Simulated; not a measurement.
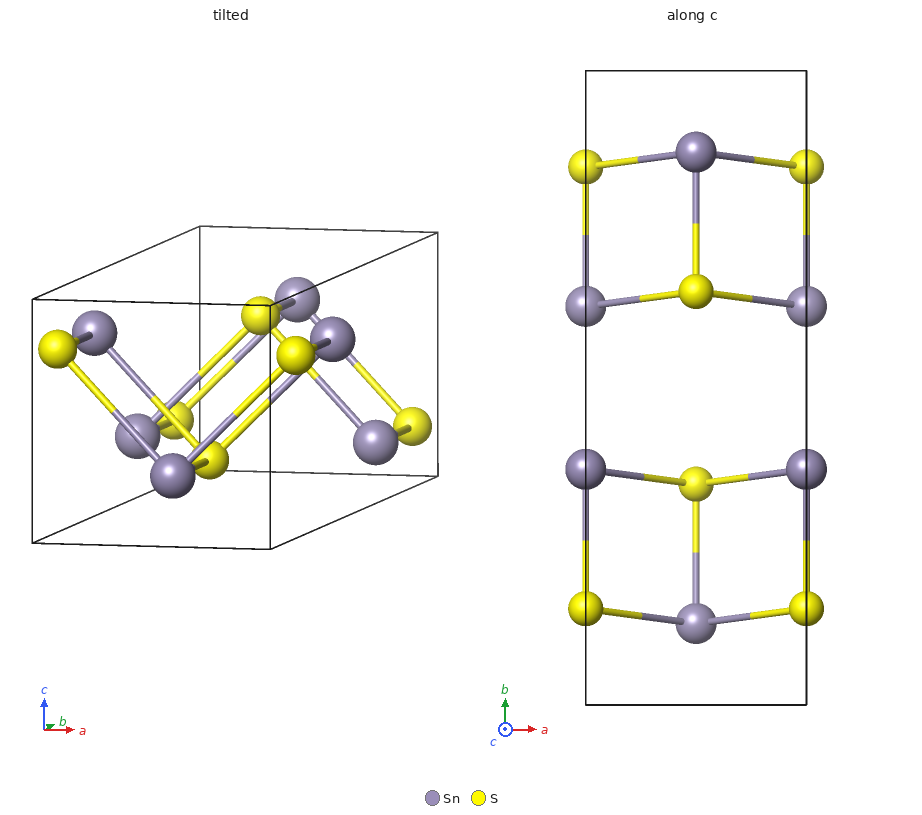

Shown here is a ball-and-stick view of the crystal, taken slightly off an axis and along the c axis. Atoms at the boundary of the conventional unit cell (the box) are drawn once for each face, edge or corner they touch. Cell: a = 4.12 Å, b = 11.83 Å, c = 4.12 Å, α = 90.00°, β = 90.00°, γ = 90.00°.

The starting point was a measured structure from the Crystallography Open Database. Earlier steps of the study may have refined or changed the cell and positions. It was run through an electronic-structure code as a DFT input.

Q: What is this?

A: The structure is one of SnS. Space group Cmcm (No. 63), lattice base-centred orthorhombic. The cell has 8 atoms, namely 4 Sn, 4 S. About every Sn there are five S in a distorted square pyramidal arrangement at about 2.6 to 2.9 Å. S is linked to five Sn in a distorted square pyramidal arrangement at about 2.6 to 2.9 Å. The bonds build SnS layers parallel to (010).

Results below were computed with DFT PBE, scalar-relativistic, plane waves, PAW; the settings were a kinetic-energy cutoff of 420 eV, k-points about 0.16 Å⁻¹ apart, Gaussian smearing of 0.02 eV, no spin polarisation.

Q: What does the calculation say: metal or gapped?

A: A semiconductor at this level, with a gap of 0.38 eV, indirect.

Q: How charged are the atoms, by the Bader scheme?

A: Sn +0.99 e; S -0.99 e.

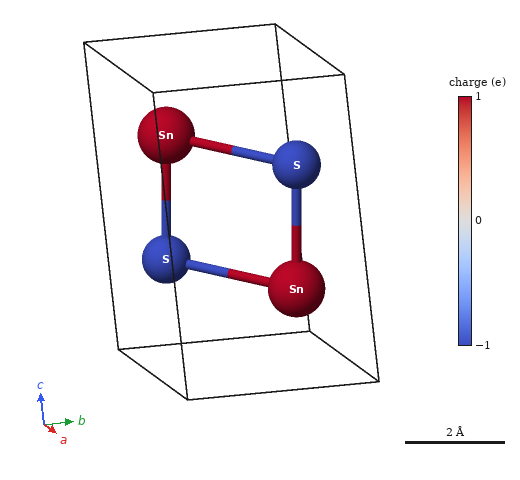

The atoms coloured by those charges. The run's cell of 4 atoms is drawn in a reduced setting, so axes and origin can differ from the first picture.

Q: Are forces and stress small enough to call this relaxed?

A: Yes. All forces vanish to within 0.01 eV/Å. The pressure is 0.0 GPa, close to zero.

The PBE single point behind this (4 atoms in its input) took 2.4 min on one thread of Arm Neoverse V1, with a peak memory of 1 GiB. Command: `dft run input.yaml --threads 1 --pin off --max-ram 2560MiB --backend cpu --events-out ev --progress --plain --runs-dir out`. The host was shared with other jobs. The program was a development build.
